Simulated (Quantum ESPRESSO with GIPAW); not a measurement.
# Strain and magnetic shielding in Li₂O

Li₂O, cubic, space group Fm3̄m (No. 225). Shieldings were computed by the GIPAW method with PBEsol in Quantum ESPRESSO, with the atoms kept at their places relative to the cell. The cell was strained equally along all axes, from −2.0 to 2.0 %. Lines are parabolas through the points.

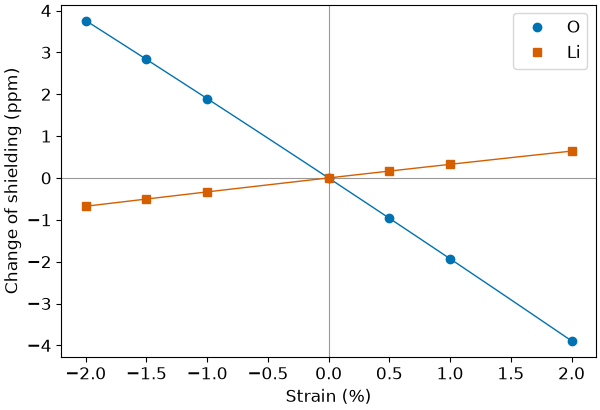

| strain (%) | mean bond at O (Å) | O (ppm) | Li (ppm) |
| --- | --- | --- | --- |
| −2.0 | 1.956 | 200.1 | 76.31 |
| −1.5 | 1.966 | 199.2 | 76.48 |
| −1.0 | 1.976 | 198.3 | 76.65 |
| 0.0 | 1.996 | 196.4 | 76.99 |
| 0.5 | 2.006 | 195.4 | 77.15 |
| 1.0 | 2.016 | 194.4 | 77.31 |
| 2.0 | 2.036 | 192.5 | 77.63 |

O moves more, by −1.9 ppm for 1 % of strain near zero. Its mean bond grows from 1.956 to 2.036 Å over the series, so a bond longer by 0.01 Å goes with −0.96 ppm of shielding. Less shielding means a higher shift, so its line moves to the left in the spectrum as the crystal is stretched. Li moves the other way. Zero strain is the given cell, which needn't be this functional's own rest cell.

Measured cost of this study's runs, whether or not they are used above (PBEsol, Li2O, 3 atoms, k-mesh 7×7×7, cutoff 55 Ry), all on 4 MPI ranks of Arm Neoverse V1, shared host:

| program | run | runs | wall time |
| --- | --- | --- | --- |
| Quantum ESPRESSO's pw.x | SCF | 7 | 6.1 to 9.4 s each |
| Quantum ESPRESSO's gipaw.x | NMR shieldings | 7 | 25 to 26 s each |

Each time is that of one step. Some steps read the files of earlier runs, which need not all be listed here.

[This study's Quantum ESPRESSO runs used a patched development version (8.0dev).]
